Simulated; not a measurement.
# Bands by layer and vacuum level of monolayer T-PtSe2, strain +3 %, part 2 of 3

Aim: the bands that angle-resolved photoemission would see on monolayer T-PtSe2, strain +3 %, and the vacuum level. Spin–orbit coupling is left out of the bands unless a step names it.

DFT, PBEsol, plane-wave PAW, scalar-relativistic; PAW set soft_1.

So far, gap on the k-mesh (eV): step 3 (relaxation) 1.49.

## 4. Layer-resolved bands, DOS and potential

The main run: bands along the zone's path, the projected DOS and the planar potential.

File input.yaml:

```yaml
crystal:
  lattice:
    - [3.8357200002, 0.0, 0.0]
    - [-1.9178600001, 3.321830962, 0.0]
    - [0.0, 0.0, 17.531]
  atoms:
    - { symbol: Se, position: [0.3333333333, 0.6666666667, 0.5691243414] }
    - { symbol: Pt, position: [0.0, 0.0, 0.5] }
    - { symbol: Se, position: [0.6666666667, 0.3333333333, 0.4308756586] }
kpoints:
  mp_grid: { grid: [12, 12, 1] }
scf:
  occupations: { method: fermi_dirac, width: 0.02 }
  n_extra_bands: 8
hamiltonian:
  xc: pbesol
  pseudopotentials: { kind: paw, paw: { folder: soft_1 }, xc_functional: pbe }
output:
  forces: true
  write_potential: true
  volumetric_format: []
  dos:
    projected: true
    de: 0.05
    e_range: [-30, 12]
    method: { smearing: { sigma: 0.12, scheme: gaussian } }
  eigenstates:
    kpoints:
      - [0.33333333, 0.33333333, 0.0]
      - [0.31666667, 0.31666667, 0.0]
      - [0.3, 0.3, 0.0]
      - [0.28333333, 0.28333333, 0.0]
      - [0.26666667, 0.26666667, 0.0]
      - [0.25, 0.25, 0.0]
      # [... 40 more points ...]
      - [0.36666667, 0.26666667, 0.0]
      - [0.35, 0.3, 0.0]
    e_range: [-8.0, 6.0]
    unfold:
      supercell_matrix: [[1, 0, 0], [0, 1, 0], [0, 0, 1]]
      layers:
        axis: 3
        edges: [0.202708, 0.402355, 0.465775, 0.534225, 0.597645, 0.797292]
```

On the command line:

```console
> dft run input.yaml --threads 4 --pin off --max-ram 11264MiB --backend cpu --events-out ev --progress --plain --runs-dir out
```

Numbers of over 12 decimals in the logs are rounded to 6 here.

Output:

```text
[...]
Crystal: 3 atoms, lattice volume = 223.373 Å³
Basis set: ecut = 420 eV, 4343 PW (Γ), exchange–correlation on 54×54×240 points (8 copies of the dense FFT grid, shifted against one another)
Bands: 33, of which v1, the nominal top of the filled ones, is band 25 counted from 1 (24 counted from 0)
Symmetry: 12 space group operations
[...]
k-points: 19 of 144
[...]
SCF iter   1: F=—  HF=-23235.720861 eV  |F-HF|=—  |Δ(HF+E_count)|=         —  Δρ=4.31e-2  dr2=4.65e0  ethr=3.10e-3  ⟨swp⟩=7.6  Hψ=2951  notcnv=0
[...]
SCF iter   8: F=-23234.831812 eV  HF=-23234.831812 eV  |F-HF|=8.59e-9  |Δ(HF+E_count)|=   1.29e-6  Δρ=4.91e-6  dr2=3.58e-8  ethr=2.00e-10  ⟨swp⟩=16.9  Hψ=5424  notcnv=0
SCF 1 converged in 8 iterations: F = -23234.831812 eV  dr2 = 3.58e-8
[...]
SCF converged after 8 iterations
Free energy (F): -23234.831812 eV
[...]
Internal energy: -23234.831812 eV  (E = F + TS)
E sigma→0 (E₀):  -23234.831812 eV
Fermi energy:    -0.288625 eV
[...]
--- Forces (eV/Å), atoms counted from 1 ---
  atom   1  Se    -0.00000000     0.00000000     0.07762198
  atom   2  Pt    -0.00000000     0.00000000     0.00000000
  atom   3  Se    -0.00000000    -0.00000000    -0.07762198
  max |Σ_I F_I| component: 2.89e-18 eV/Å
--- Band table (eV; the first three rows and the last of 19) ---
  k-point 0: bands = [... 21 lower, -2.0257, -1.4675, -1.2385, -1.2385, 1.8855, 1.8855, 3.4695, 4.1717, ... 4 higher]
  k-point 1: bands = [... 21 lower, -2.3734, -1.3297, -1.2463, -1.1776, 1.4210, 1.7764, 3.7482, 4.4519, ... 4 higher]
  k-point 2: bands = [... 21 lower, -2.9054, -1.3486, -1.2664, -1.0034, 0.6067, 1.5903, 4.3552, 4.8054, ... 4 higher]
  k-point 18: bands = [... 21 lower, -3.5664, -3.0119, -2.0661, -2.0661, 0.8156, 0.8156, 5.2626, 7.2897, ... 4 higher]
```

The job ended after 4 s (4 threads of Intel Xeon Platinum 8375C at 2.90GHz (Ice Lake), shared host; peak memory 0.66 GiB).

Numbers from this step:

```yaml
free_energy: -23234.8318 eV
fermi_energy: -0.2886 eV
gap_on_the_k_mesh: 1.134 eV
zero_of_energy: valence-band maximum
ionisation_potential_upper_face: 5.616 eV
upper_vacuum_level_less_the_lowest_empty_level_kohn_sham_affinity: 4.505 eV
ionisation_potential_lower_face: 5.616 eV
gap_on_the_path: 1.111 eV
```

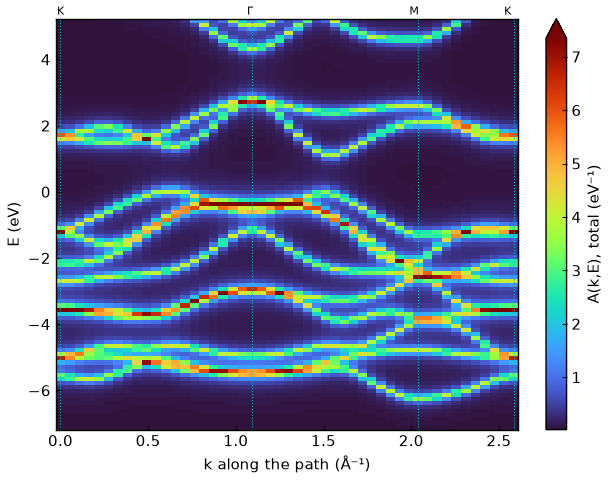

A(k,E), total over k along the path and E. Zero: valence-band maximum.

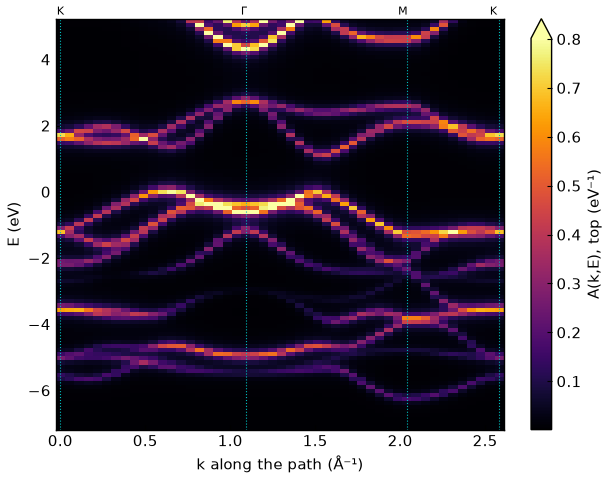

A(k,E), top over k along the path and E. Zero: valence-band maximum.

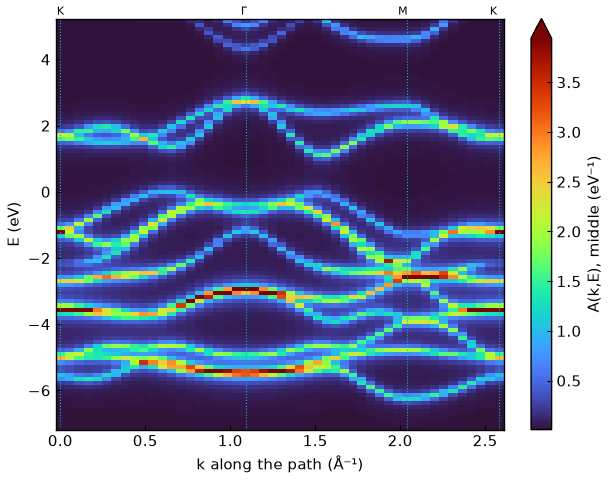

A(k,E), middle over k along the path and E. Zero: valence-band maximum.

Peaks of A(k,E) at the labelled points: for each region the eleven nearest the zero at most, each over 6 % of that point's highest, and the highest may be left out; weight and spread sum the levels within three half widths or 0.3 eV, so near peaks share levels. Peaks of the spectral function, the first 40 of 75 rows:

```csv
point,weight on,E (eV),A (1/eV),weight near the peak,rms spread of levels (eV)
K,total,-5.56,4.111,1,0
K,total,-5,8.023,2,0
K,total,-3.54,8.009,2,0
K,total,-2.7,4.167,1,0
K,total,-2.14,4.148,1,0
K,total,-1.2,8.011,2,0
K,total,1.68,7.949,2,0
K,top,-5.56,0.169,0.041,0
K,top,-5,0.312,0.077,0
K,top,-3.54,0.671,0.169,0
K,top,-2.7,0.063,0.012,0
K,top,-2.14,0.407,0.1,0
K,top,-1.2,0.732,0.183,0
K,top,1.68,0.982,0.247,0
K,middle,-5.56,1.332,0.32,0
K,middle,-5,3.164,0.789,0
K,middle,-3.54,5.187,1.3,0
K,middle,-2.7,2.373,0.579,0
K,middle,-2.14,0.423,0.081,0
K,middle,-1.2,4.519,1.132,0
K,middle,1.68,2.963,0.745,0
Γ,total,-5.46,8.07,2,0
Γ,total,-4.96,4.191,1,0
Γ,total,-2.98,7.993,2,0
Γ,total,-1.16,4.159,1,0
Γ,total,-0.6,4.937,3,0.108
Γ,total,-0.38,8.362,3,0.108
Γ,total,2.76,7.949,2,0
Γ,total,4.34,4.086,1,0
Γ,total,5.04,4.204,1,0
Γ,top,-5.46,0.116,0.025,0
Γ,top,-4.96,0.562,0.141,0
Γ,top,-1.16,0.441,0.105,0
Γ,top,-0.6,0.935,0.362,0.112
Γ,top,-0.38,0.677,0.362,0.112
Γ,top,2.76,0.642,0.161,0
Γ,top,4.34,1.109,0.275,0
Γ,top,5.04,0.718,0.168,0
Γ,middle,-5.46,5.046,1.255,0
Γ,middle,-4.96,1.925,0.45,0
```

The DOS has structure finer than the step of the table below, so its rows give means over 2 eV, whole bins alone (the curve runs from -16.0 to 7.20 eV). Peaks (eV: height): total -12.5: 4.90, -4.9: 5.66, -3.6: 7.68, -2.5: 5.71; Pt 5d -4.9: 3.14, -3.6: 4.19, -2.5: 4.78, -1.5: 1.48; Se 4p -4.7: 2.62, -3.6: 3.05, -0.4: 2.59, 1.9: 2.58; Se 4s -12.5: 4.35; Pt 6s -5.7: 0.391, 4.8: 0.508, 5.3: 0.507, 5.9: 0.814.

* holds the states left over by the projection beside any projected weight of its own. The DOS by E, zero at the valence-band maximum; means over each step; values in states/eV/cell:

```csv
E (eV),total,Pt 5d,Se 4p,Se 4s,Pt 6s,Pt 6p*
-14,0.583,0.00979,0.0245,0.437,0.109,0.00105
-12,1.42,0.112,0.0180,1.26,0.0182,0.00238
-10,0,0,0,0,0,0
-8,0,0,0,0,0,0
-6,1.51,0.653,0.696,0.0312,0.117,0.0140
-4,3.38,1.81,1.35,0.0999,0.0793,0.0346
-2,2.73,1.49,1.08,0.0501,0.0668,0.0416
0,1.38,0.272,1.08,0.00603,0.00105,0.0254
2,2.00,0.582,1.31,0.0482,6.3e-4,0.0561
4,0.317,0.00571,0.0707,0.0105,0.108,0.122
6,2.44,0.0156,0.218,0.0340,0.340,1.83
```

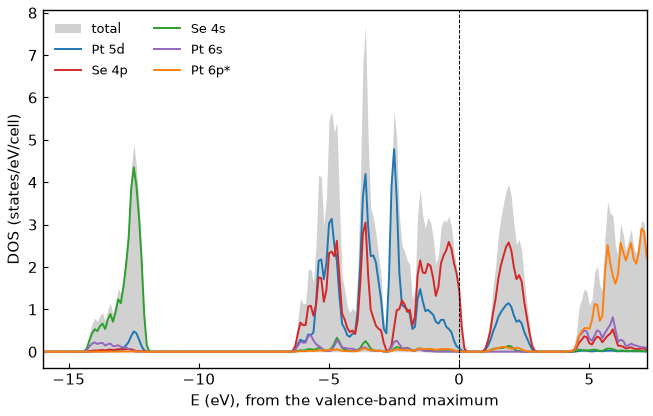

DOS, plotted against E.

Sums over each group's atoms; a table of it gives point samples, which can step over narrow peaks. Table of DOS of the group by E, zero at the valence-band maximum; values in states/eV:

```csv
E (eV),layer 2: Pt 5d,layer 1: Se 4p,layer 3: Se 4p,layer 1: Se 4s,layer 3: Se 4s,layer 2: Pt 6s
-15.0,0,0,0,0,0,0
-12.5,0.409,0.0204,0.0204,1.98,1.98,0.0157
-10.0,0,0,0,0,0,0
-7.5,0,0,0,0,0,0
-5.0,2.79,1.04,1.04,0.0267,0.0267,0.0235
-2.5,3.95,0.261,0.261,0.0306,0.0306,0.180
0.0,0.0889,0.625,0.625,0.00173,0.00173,2.1e-4
2.5,0.486,0.607,0.607,0.00165,0.00165,2.9e-4
5.0,0.0152,0.114,0.114,0.0183,0.0183,0.337
```

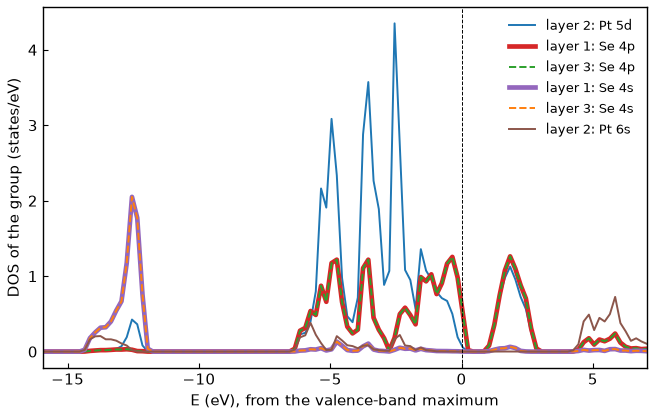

DOS of the group against E.

This run's widths, added to any smearing of the DOS itself: Gaussian 0.45 eV, Lorentzian 0.1 eV. Intensity against binding energy, zero at the valence-band maximum; values in % of the maximum within 13 eV:

```csv
binding energy (eV),21.2 eV,40.8 eV,1486.7 eV,9251.7 eV
-1,1.05,0.515,0.677,0.405
0,38.5,8.77,17.5,8.60
1,67.9,35.1,44.4,26.2
2,52.0,44.9,47.5,32.2
3,43.8,57.2,52.4,35.9
4,50.2,44.3,46.3,31.2
5,96.9,86.5,89.4,59.3
6,25.3,13.2,18.0,13.4
7,1.00,0.758,0.880,0.640
8,0.410,0.343,0.413,0.328
9,0.242,0.217,0.301,0.280
10,0.163,0.170,0.314,0.360
11,0.118,0.201,0.589,0.820
12,-,3.94,18.7,28.8
13,-,5.94,31.8,49.9
14,-,1.15,9.75,16.5
15,-,0.0945,0.379,0.574
```

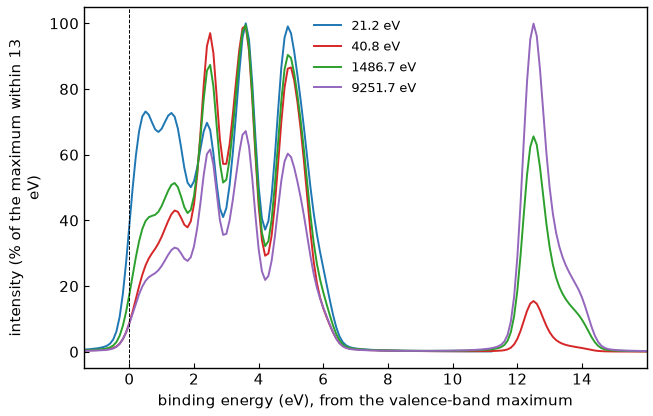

Intensity, plotted against binding energy.

Maxima picked by a test of local sharpness, so broad peaks and shoulders can be missing; peaks within 0.45 eV of a curve's cut are left out. Valence peaks, by row:

```csv
photon energy (eV),binding energy (eV),height (% of the maximum within 13 eV),main shell,its share (%)
21.2,4.925,99.16,Se 4p,57.12
21.2,3.575,100,Se 4p,50.46
21.2,2.425,69.84,Pt 5d,69.14
21.2,1.274,72.71,Se 4p,73.63
21.2,0.5245,73.19,Se 4p,84.61
40.8,12.47,15.46,Pt 5d,67.58
40.8,4.974,87.1,Pt 5d,94.27
40.8,3.575,100,Pt 5d,95.38
40.8,2.474,97.31,Pt 5d,98.16
40.8,1.425,43.13,Pt 5d,89.5
1487,12.52,65.64,Se 4s,85.94
1487,4.925,90.77,Pt 5d,74.94
1487,3.575,100,Pt 5d,79.28
1487,2.474,88,Pt 5d,90.23
1487,1.375,51.45,Pt 5d,61.82
9252,12.52,100,Se 4s,93.32
9252,4.925,60.46,Pt 5d,78.62
9252,3.575,67.6,Pt 5d,81.96
9252,2.474,62.04,Pt 5d,89.43
9252,1.425,31.78,Pt 5d,70.54
```

From the valence-band maximum. Table of planar mean, electrostatic potential by z:

```csv
z (Å),"planar mean, electrostatic potential (eV)"
0,5.62
1,5.62
2,5.62
3,5.62
4,5.61
5,5.59
6,5.19
7,-0.448
8,-6.02
9,-11.1
10,-1.60
11,3.52
12,5.51
13,5.61
14,5.62
15,5.62
16,5.62
17,5.62
```

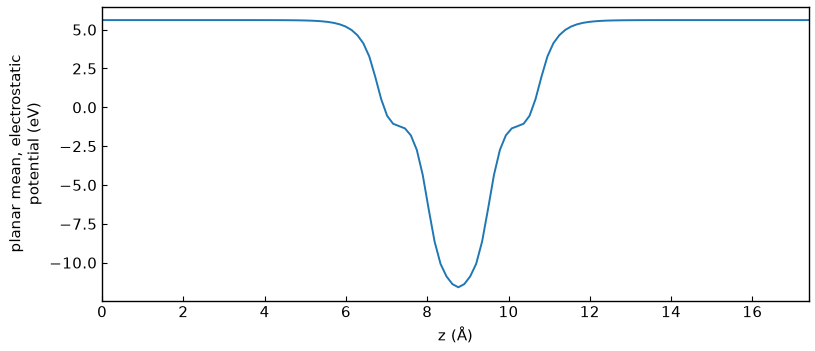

Planar mean, electrostatic potential, plotted against z.

(Part 2 of 3 ends here.)

[Logs are printed without paths, hosts, clocks, repeated set-up lines and the standing remarks that a program may print on its own settings, such as how far it seeks lower states.]

[Hosts, paths, dates, database ids (printed as entryN), source tags and the programs' standing remarks are cut or masked in the printed files.]

[Maps of the electrostatic potential energy from the program leave out the sawtooth potential of an applied field or a dipole correction, so their vacuum need not be flat; work functions include it.]
